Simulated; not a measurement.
**Al2Pt with a Pt vacancy: unfolded bands**

Aim: the bands of Al2Pt with a Pt vacancy unfolded onto the small cell's zone, to see what the defect does to them. Spin–orbit coupling is left out of the bands throughout.

Program: an electronic-structure code. Level of theory: DFT, PBE, plane-wave PAW, default files, scalar-relativistic. Results are calculated unless marked as measured.

The database entry behind the starting cell differs from later determinations by our own check (0.1 to 0.3 % short, probably kX units), so it need not match the best structure at ambient conditions.

## (1) The host crystal

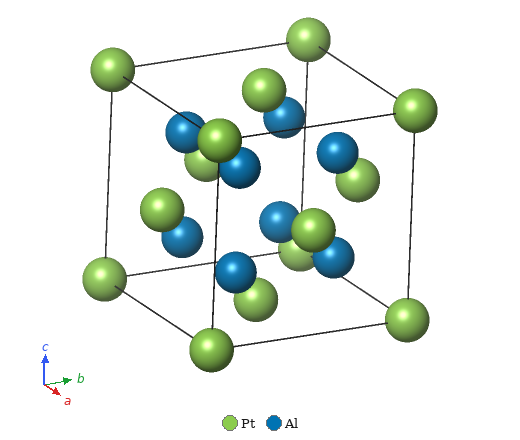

The cell as given, slightly off an axis (platinum green, aluminium blue). This picture shows the conventional cell, with its axes. Some periodic images of atoms are drawn too.

## (2) The host crystal

The perfect host is the reference for the supercell.

input.yaml

```yaml
crystal:
  lattice:
    - [0.0, 2.955, 2.955]
    - [2.955, 0.0, 2.955]
    - [2.955, 2.955, 0.0]
  atoms:
    - { symbol: Pt, position: [0.0, 0.0, 0.0] }
    - { symbol: Al, position: [0.75, 0.75, 0.75] }
    - { symbol: Al, position: [0.25, 0.25, 0.25] }
kpoints:
  mp_grid: { grid: [12, 12, 12] }
  band_path:
    path:
      - [[0.0, 0.0, 0.0], [0.5, 0.0, 0.5], [0.625, 0.25, 0.625]]
      - [[0.375, 0.375, 0.75], [0.0, 0.0, 0.0], [0.5, 0.5, 0.5], [0.5, 0.25, 0.75], [0.5, 0.0, 0.5]]
    npoints: 11
scf:
  occupations: { method: fermi_dirac, width: 0.05 }
  n_extra_bands: 12
hamiltonian:
  xc: pbe
  pseudopotentials: { kind: paw }
output:
  forces: true
  stress: true
  dos:
    projected: true
    de: 0.05
    e_range: [-30, 12]
    nscf_kmesh: { grid: [16, 16, 16] }
  fatbands: true
```

The run is started by

```bash
$ dft run input.yaml --threads 4 --pin off --max-ram 10240MiB --backend cpu --events-out ev --progress --plain --runs-dir out
```

Numbers of over 12 decimals in the logs are rounded to 6 here.

Output:

```text
scf.n_extra_bands = 12 over 12 filled bands (N_el = 24.0): the run solves 24 bands
Engine: dft, x86_64-unknown-linux-gnu
Pseudopotentials: kind: paw
Pseudopotential: Pt, paw, valence charge 18, recommended cutoff 420 eV (normal), Pt.paw
Pseudopotential: Al, paw, valence charge 3, recommended cutoff 420 eV (normal), Al.paw
Functional definition: PBE
  parameter kappa = 0.804
  parameter beta = 0.066725
  exchange = pbe_x(kappa = kappa, mu = beta*pi^2/3)
  correlation = pbe_c(beta = beta)
Crystal: 3 atoms, lattice volume = 51.606 Å³
Basis set: ecut = 420 eV, 965 PW (Γ), exchange–correlation on 60×60×60 points (8 copies of the dense FFT grid, shifted against one another)
Bands: 24, of which v1, the nominal top of the filled ones, is band 12 counted from 1 (11 counted from 0)
Symmetry: 48 space group operations
Space group: Fm-3m (ITA 225), of the structure as read, at distance tolerance 3.7e-5 Å
k-points: 72 of 1728
Non-local potential: Pt, projectors of the file, l = 0: 3, l = 1: 2, l = 2: 2, l = 3: 1
Non-local potential: Al, projectors of the file, l = 0: 2, l = 1: 2, l = 2: 1
PAW form: soft (Blöchl's): semilocal exchange-correlation on the pseudo side does not see the compensation charge
PAW one-centre angular grid: Pt, 590 points (default); XC on 64 Gauss nodes
PAW one-centre angular grid: Al, 110 points (default); XC on 64 Gauss nodes
Initial density: superposition of atomic densities (neutral atoms: chi_scale 0, normalization atom), corrected by the library's trained network
Initial wavefunctions: pseudopotential atomic-orbital guess
Functional: x = pbe(κ = 0.804, μ = 0.219515), c = pbe(β = 0.066725)
SCF iter   1: F=—  HF=-13600.666423 eV  |F-HF|=—  |Δ(HF+E_count)|=         —  Δρ=1.87e-3  dr2=1.93e-3  ethr=1.77e-3  ⟨swp⟩=5.4  Hψ=8527  notcnv=0  defer=85
preconditioner: auto → Kerker (q_TF=auto, 2.401 Å⁻¹)  [metal: Δε(μ)=0.030 eV  Ē_g=13.044 eV  σ=0.050 eV  W_gap=0.14  n_scr=14 (ndim 8)  ℏωp=20.7 eV  f_vac=0.001  D(μ)=1.16/eV (n_scr^D=8)]
SCF iter   2: F=—  HF=-13600.666570 eV  |F-HF|=—  |Δ(HF+E_count)|=   1.47e-4  Δρ=9.35e-4  dr2=3.73e-4  ethr=8.06e-6  ⟨swp⟩=1.9  Hψ=2589  notcnv=0  defer=243
SCF iter   3: F=—  HF=-13600.666590 eV  |F-HF|=—  |Δ(HF+E_count)|=   1.99e-5  Δρ=2.45e-4  dr2=2.91e-5  ethr=1.55e-6  ⟨swp⟩=1.7  Hψ=1776  notcnv=0  defer=243
SCF iter   4: F=—  HF=-13600.666551 eV  |F-HF|=—  |Δ(HF+E_count)|=   3.93e-5  Δρ=4.75e-5  dr2=1.33e-6  ethr=1.21e-7  ⟨swp⟩=2.4  Hψ=1923  notcnv=0  defer=243
iter 5 did not close the SCF: its close was put off for the readings that it lacked (scf_convergence_deferred on its scf_iter line)
SCF iter   5: F=-13600.666550 eV  HF=-13600.666550 eV  |F-HF|=2.23e-9  |Δ(HF+E_count)|=   3.78e-7  Δρ=9.98e-6  dr2=9.86e-8  ethr=5.56e-9  ⟨swp⟩=1.9  Hψ=1777  notcnv=0  defer=243
SCF iter   6: F=-13600.666550 eV  HF=-13600.666550 eV  |F-HF|=3.39e-9  |Δ(HF+E_count)|=   1.03e-8  Δρ=3.65e-6  dr2=9.41e-9  ethr=4.11e-10  ⟨swp⟩=7.3  Hψ=8580  notcnv=0
SCF 1 converged in 6 iterations: F = -13600.666550 eV  dr2 = 9.41e-9
  greatest PAW one-centre occupation: 1.000 electrons in one spin orbital (limit 2), on the Pt atom at site 0 (counted from 0), in its partial waves of l = 0
NSCF: frozen V_eff on 68 k-points
NSCF: frozen V_eff on 145 k-points
SCF converged after 6 iterations
Free energy (F): -13600.666550 eV
Harris-Foulkes:  -13600.666550 eV  (|F-HF|=3.39e-9)
Internal energy: -13600.656761 eV  (E = F + TS)
E sigma→0 (E₀):  -13600.661656 eV
Entropy (-TS):   -0.009789 eV (-3.263 meV/atom)
Fermi energy:    11.422794 eV
--- Per-component energies (eV) ---
  E_band       = -311.143300
  E_kinetic    = 687.138717
  E_local      = -2700.554734  (includes V_loc(G=0)·N_el)
  E_nonlocal   = 217.511469
  E_hartree    = 1072.699522
  E_xc         = -343.534511
  E_vxc        = -363.786390  (∫ρ·V_xc dr)
  E_paw        = -10388.764710  (= ΣΔE_a)
  E_vpaw       = -296.853593  (= ΣTr[D̂ρ^β])
  E_aug_tail   = 0.000184  (compensation charges beyond the density's cutoff)
  E_ewald      = -2145.152698
  E_smearing   = -0.009789  (= −TS)
  E_closure    = -0.000000  (closes the sum)
  Σ components = -13600.666550   (vs F -13600.666550, Δ=0.00e0)
--- Forces (eV/Å), atoms counted from 1 ---
  atom   1  Pt    -0.00000000     0.00000000    -0.00000000
  atom   2  Al     0.00000000     0.00000000     0.00000000
  atom   3  Al    -0.00000000     0.00000000     0.00000000
  max |Σ_I F_I| component: 1.85e-17 eV/Å
--- Stress (GPa, compression-positive) ---
        2.472342       0.000000       0.000000
        0.000000       2.472342       0.000000
        0.000000      -0.000000       2.472342
  P = ⅓ Tr σ = 2.4723 GPa (24.723 kbar)
--- Band table (eV; the first three rows and the last of 72) ---
  k-point 0: bands = [... 8 lower, 7.6904, 7.6904, 14.3610, 15.2086, 15.2086, 15.2086, 16.8076, 16.8076, ... 8 higher]
  k-point 1: bands = [... 8 lower, 7.6788, 7.6788, 13.8842, 14.5946, 14.9311, 14.9311, 17.1209, 17.1209, ... 8 higher]
  k-point 2: bands = [... 8 lower, 7.6598, 7.6598, 12.1696, 14.3441, 14.3441, 14.8513, 17.1410, 17.1747, ... 8 higher]
  k-point 71: bands = [... 8 lower, 7.6088, 8.1316, 8.6115, 8.6115, 10.5103, 16.5924, 16.5924, 17.5695, ... 8 higher]
```

The job ended after 3.8 s (4 threads of AMD EPYC 7B13 (Zen 3), shared host; peak memory 0.44 GiB).

Reading the cycles: dr2 is the Hartree energy of the density residual (eV), the measure of convergence; HF is the Harris–Foulkes estimate of the energy, which meets the free energy F at convergence.

Numbers from this step:

| Item | Value |
| --- | --- |
| free energy | -13600.6666 eV |
| energy at zero smearing | -13600.6617 eV |
| smearing term TS | 0.009789 eV |
| Fermi energy | 11.42 eV |
| symmetry operations | 48 |
| pressure | 2.472 GPa |
| zero of energy | Fermi level |
| share of occupied states in no projected shell | 0.0105 of the occupied states in the window |
| DOS at the Fermi level | 1.211 states/eV/cell |

Electronic bands along the path, in eV, zero at the Fermi level; # counts the bands kept:

```
    point     #6     #7     #8     #9   #10   #11   #12    #13
        Γ  -3.72   2.95   3.80   3.80  3.80  5.40  5.40   5.40
        X  -3.43  -3.22  -1.62  -1.62  3.13  3.36  8.01  10.74
        U  -3.66  -3.07  -2.02  -0.62  3.29  5.40  6.73   8.58
jump to K  -3.66  -3.07  -2.02  -0.62  3.29  5.40  6.73   8.58
        Γ  -3.72   2.95   3.80   3.80  3.80  5.40  5.40   5.40
        L  -3.50  -3.50   1.00   1.00  3.76  5.13  5.13   5.37
        W  -3.28  -2.80  -2.80  -0.90  5.18  5.18  6.16   6.28
        X  -3.43  -3.22  -1.62  -1.62  3.13  3.36  8.01  10.74
```

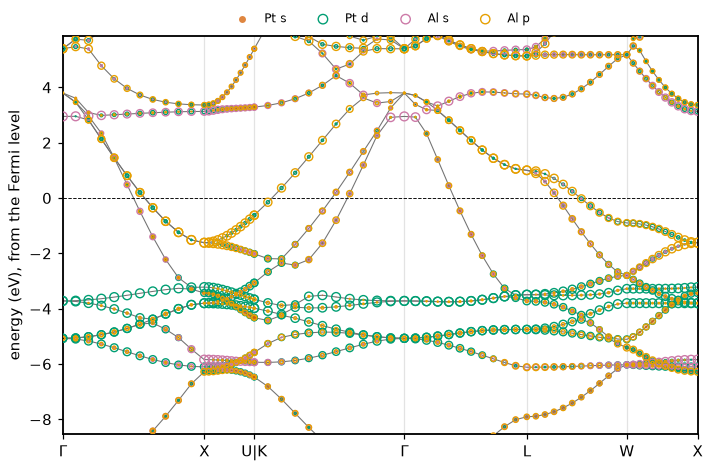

Electronic bands along the path; dots are coloured as in the legend, and their area grows with the weight.

The spectra weight each projected shell by its atomic cross section (Dirac–Hartree–Slater) and angular factor, for linear light with the analyser at 30° from the polarisation. Broadening, on top of any smearing of the DOS itself: a Gaussian of 0.3 eV and a Lorentzian of 0.05 eV plus 0.08 times the binding energy (full widths), Fermi edge at 300 K. Curves are cut 10 eV under the photon energy, above any shell that the free atom's threshold puts out of reach, or at the lower edge of the window: 11.2 eV at 21.2 eV, 11.8 eV at 60 eV, 11.8 eV at 1486.7 eV, 11.8 eV at 2150 eV and 11.8 eV at 9251.7 eV. Dipole terms alone, which is rough above 3 keV; no background, satellites or final-state effects.

How the area divides among the shells (%):

```
shell  21.2 eV  60 eV  1486.7 eV  2150 eV  9251.7 eV
Pt 6s      0.2    0.1        1.2      1.4        5.1
Pt 5d     96.9   93.7       94.3     95.0       91.4
Al 3s      1.9    2.6        3.7      3.1        3.1
Al 3p      0.7    3.6        0.7      0.4        0.1
```

Cross sections used, in Mb an electron:

```
shell  21.2 eV  60 eV  1486.7 eV  2150 eV  9251.7 eV
Pt 6s    0.067  0.011     2.6e-4   1.5e-4     1.1e-5
Pt 5d      3.6    1.1     0.0022   0.0011     2.2e-5
Al 3s     0.15   0.11     3.5e-4   1.4e-4     2.9e-6
Al 3p    0.070  0.084     4.0e-5   1.2e-5     5.9e-8
```

At the Fermi level the DOS is 1.21 states/eV a cell, and on the broadened curves Al 3p holds 67 % of the total there.

## (3) Relaxation

System of this step: Al16Pt7. The cell holds 23 atoms: 7 Pt and 16 Al. Its edges and angles: a = 8.358 Å, b = 8.358 Å, c = 8.358 Å, α = 60.0°, β = 120.0°, γ = 120.0°. It derives from Al2Pt. How the cell was made: vacancy; removed: Pt. Nearest the centre at fractional (0.500, 0.500, 0.000): Al12 at 2.56 Å, Al19 at 2.56 Å, Al17 at 2.56 Å, Al16 at 2.56 Å, Al14 at 2.56 Å, Al10 at 2.56 Å, Al21 at 2.56 Å, Al15 at 2.56 Å.

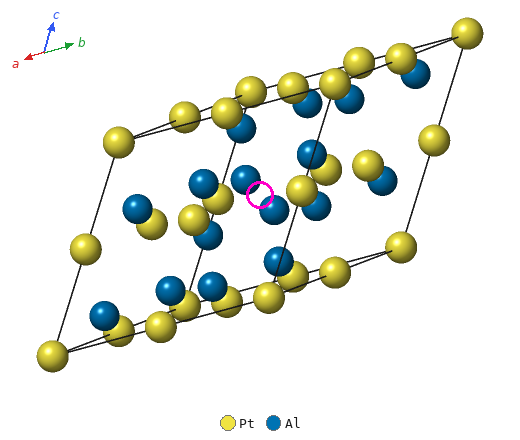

The cell of this step (platinum yellow, aluminium blue). A ring marks the centre wherever it is empty. Some periodic images of atoms are drawn too.

Atoms near a foreign or missing neighbour move off the ideal sites, so they are relaxed first.

input.yaml

```yaml
crystal:
  lattice:
    - [0.0, -5.91, -5.91]
    - [5.91, 5.91, 0.0]
    - [5.91, 0.0, 5.91]
  atoms:
    - { symbol: Pt, position: [0.5, 0.0, 0.0] }
    - { symbol: Pt, position: [0.5, 0.0, 0.5] }
    - { symbol: Pt, position: [0.5, 0.5, 0.5] }
    - { symbol: Pt, position: [0.0, 0.0, 0.0] }
    - { symbol: Pt, position: [0.0, 0.5, 0.0] }
    - { symbol: Pt, position: [0.0, 0.0, 0.5] }
    - { symbol: Pt, position: [0.0, 0.5, 0.5] }
    - { symbol: Al, position: [0.125, 0.375, 0.375] }
    - { symbol: Al, position: [0.125, 0.875, 0.375] }
    - { symbol: Al, position: [0.125, 0.375, 0.875] }
    - { symbol: Al, position: [0.125, 0.875, 0.875] }
    - { symbol: Al, position: [0.625, 0.375, 0.375] }
    - { symbol: Al, position: [0.625, 0.875, 0.375] }
    - { symbol: Al, position: [0.625, 0.375, 0.875] }
    - { symbol: Al, position: [0.625, 0.875, 0.875] }
    - { symbol: Al, position: [0.375, 0.125, 0.125] }
    - { symbol: Al, position: [0.375, 0.625, 0.125] }
    - { symbol: Al, position: [0.375, 0.125, 0.625] }
    - { symbol: Al, position: [0.375, 0.625, 0.625] }
    - { symbol: Al, position: [0.875, 0.125, 0.125] }
    - { symbol: Al, position: [0.875, 0.625, 0.125] }
    - { symbol: Al, position: [0.875, 0.125, 0.625] }
    - { symbol: Al, position: [0.875, 0.625, 0.625] }
kpoints:
  mp_grid: { grid: [4, 4, 4] }
scf:
  occupations: { method: fermi_dirac, width: 0.05 }
  n_extra_bands: 24
hamiltonian:
  xc: pbe
  pseudopotentials: { kind: paw }
output:
  forces: true
relax:
  f_tol: 0.04
  max_steps: 40
```

Output:

```text
[...]
Crystal: 23 atoms, lattice volume = 412.850 Å³
Basis set: ecut = 420 eV, 7991 PW (Γ), exchange–correlation on 120×120×120 points (8 copies of the dense FFT grid, shifted against one another)
Bands: 111, of which v1, the nominal top of the filled ones, is band 87 counted from 1 (86 counted from 0)
Symmetry: 48 space group operations
[...]
k-points: 8 of 64
[...]
SCF iter   1: F=—  HF=-96278.592052 eV  |F-HF|=—  |Δ(HF+E_count)|=         —  Δρ=3.93e-3  dr2=3.79e-1  ethr=1.77e-3  ⟨swp⟩=6.4  Hψ=3597  notcnv=0  defer=29
[...]
SCF iter   6: F=-96278.544495 eV  HF=-96278.544499 eV  |F-HF|=4.10e-6  |Δ(HF+E_count)|=   8.83e-6  Δρ=4.29e-5  dr2=1.04e-5  ethr=2.30e-8  ⟨swp⟩=4.0  Hψ=2688  notcnv=0
SCF 1 converged in 6 iterations: F = -96278.544495 eV  dr2 = 1.04e-5
[...]
relax step   1: F+E_penalty+E_count = -96278.54449455 eV  Δ(F+E_penalty+E_count) = +0.000e0 eV  max|allowed force component| = 4.281e-2 eV/Å  Δτ_max = 0.0000 Å  (6 SCF iters, dr2 threshold 4.00e-5 eV, accepted)
[...]
iter 1 solved again at ethr=5.23e-6 eV; its pass at ethr=3.10e-3 eV (dr2=9.10e-3 eV) is discarded
[...]
SCF iter   7: F=-96278.549561 eV  HF=-96278.549561 eV  |F-HF|=4.39e-9  |Δ(HF+E_count)|=   6.72e-8  Δρ=2.17e-6  dr2=2.93e-8  ethr=5.75e-11  ⟨swp⟩=4.0  Hψ=2707  notcnv=0
SCF 2 converged in 7 iterations: F = -96278.549561 eV  dr2 = 2.93e-8
relax step   2: F+E_penalty+E_count = -96278.54956124 eV  Δ(F+E_penalty+E_count) = -5.067e-3 eV  max|allowed force component| = 7.282e-3 eV/Å  Δτ_max = 0.0115 Å  (7 SCF iters, accepted)
SCF converged after 7 iterations
Free energy (F): -96278.549561 eV
[...]
Internal energy: -96278.456437 eV  (E = F + TS)
E sigma→0 (E₀):  -96278.502999 eV
Entropy (-TS):   -0.093124 eV (-4.049 meV/atom)
Fermi energy:    10.502432 eV
[...]
--- Forces (eV/Å), atoms counted from 1 ---
  atom   1  Pt     0.00000000    -0.00000000    -0.00000000
  atom   2  Pt     0.00000000    -0.00000000    -0.00000000
  atom   3  Pt     0.00000000    -0.00000000    -0.00000000
  atom   4  Pt     0.00000000     0.00000000     0.00000000
  atom   5  Pt     0.00000000     0.00000000    -0.00000000
  atom   6  Pt     0.00000000    -0.00000000    -0.00000000
  atom   7  Pt     0.00000000     0.00000000     0.00000000
  atom   8  Al     0.00430662     0.00430662    -0.00430662
  atom   9  Al    -0.00430662    -0.00430662    -0.00430662
  atom  10  Al     0.00728174    -0.00728174    -0.00728174
  atom  11  Al     0.00430662    -0.00430662     0.00430662
  atom  12  Al    -0.00728174     0.00728174    -0.00728174
  atom  13  Al    -0.00430662     0.00430662     0.00430662
  atom  14  Al     0.00728174     0.00728174     0.00728174
  atom  15  Al    -0.00728174    -0.00728174     0.00728174
  atom  16  Al     0.00728174     0.00728174    -0.00728174
  atom  17  Al    -0.00728174    -0.00728174    -0.00728174
  atom  18  Al     0.00430662    -0.00430662    -0.00430662
  atom  19  Al     0.00728174    -0.00728174     0.00728174
  atom  20  Al    -0.00430662     0.00430662    -0.00430662
  atom  21  Al    -0.00728174     0.00728174     0.00728174
  atom  22  Al     0.00430662     0.00430662     0.00430662
  atom  23  Al    -0.00430662    -0.00430662     0.00430662
  max |Σ_I F_I| component: 2.08e-17 eV/Å
--- Relaxed structure (2 steps of the walk, 2 accepted, 0 SCFs on fresh bases) ---
  F+E_penalty+E_count = -96278.54956124 eV   max|allowed force component| = 7.282e-3 eV/Å
  atoms:
    - { symbol: Pt, position: [0.5, 0.0, 0.0] }
    - { symbol: Pt, position: [0.5, 0, 0.5] }
    - { symbol: Pt, position: [0.5, 0.5, 0.5] }
    - { symbol: Pt, position: [0, 0, 0] }
    - { symbol: Pt, position: [0, 0.5, 0] }
    - { symbol: Pt, position: [0.0, 0.0, 0.5] }
    - { symbol: Pt, position: [0.0, 0.5, 0.5] }
    - { symbol: Al, position: [0.124616, 0.373849, 0.375384] }
    - { symbol: Al, position: [0.124616, 0.875384, 0.375384] }
    - { symbol: Al, position: [0.126678, 0.375559, 0.875559] }
    - { symbol: Al, position: [0.124616, 0.875384, 0.873849] }
    - { symbol: Al, position: [0.624441, 0.375559, 0.373322] }
    - { symbol: Al, position: [0.626151, 0.875384, 0.375384] }
    - { symbol: Al, position: [0.624441, 0.375559, 0.875559] }
    - { symbol: Al, position: [0.624441, 0.873322, 0.875559] }
    - { symbol: Al, position: [0.375559, 0.126678, 0.124441] }
    - { symbol: Al, position: [0.375559, 0.624441, 0.124441] }
    - { symbol: Al, position: [0.373849, 0.124616, 0.624616] }
    - { symbol: Al, position: [0.375559, 0.624441, 0.626678] }
    - { symbol: Al, position: [0.875384, 0.124616, 0.126151] }
    - { symbol: Al, position: [0.873322, 0.624441, 0.124441] }
    - { symbol: Al, position: [0.875384, 0.124616, 0.624616] }
    - { symbol: Al, position: [0.875384, 0.626151, 0.624616] }
```

The job ended after 8.2 s (4 threads; peak memory 1.5 GiB; 31 s of CPU time).

Step by step:

```
step  energy less that of the first step (eV)  largest force component (eV/Å)
   1                                   0.0000                          0.0428
   2                                  -0.0051                          0.0073
```

The run keeps the 48 symmetry operations that it works with, so distortions that break them were not tested.

The atoms that moved most (Å):

```
atom      dx      dy      dz  length
Al14   0.007   0.007   0.007   0.011
Al16   0.007   0.007  -0.007   0.011
Al10   0.007  -0.007  -0.007   0.011
Al12  -0.007   0.007  -0.007   0.011
Al17  -0.007  -0.007  -0.007   0.011
Al21  -0.007   0.007   0.007   0.011
Al19   0.007  -0.007   0.007   0.011
Al15  -0.007  -0.007   0.007   0.011
```

Numbers from this step:

```
free energy             : -96278.5496 eV
energy at zero smearing : -96278.5030 eV
smearing term TS        : 0.09312 eV
Fermi energy            : 10.50 eV
```

The relaxation ends 0.2 meV an atom lower, with a largest force component of 0.0073 eV/Å.

(Continued in part 2 of 3.)

[Logs are printed without paths, hosts, clocks, repeated set-up lines and the standing remarks that a program may print on its own settings, such as how far it seeks lower states.]

[Hosts, paths, dates, database ids (printed as entryN), source tags and the programs' standing remarks are cut or masked in the printed files.]

[Maps of the electrostatic potential energy from the program leave out the sawtooth potential of an applied field or a dipole correction, so their vacuum need not be flat; work functions include it.]
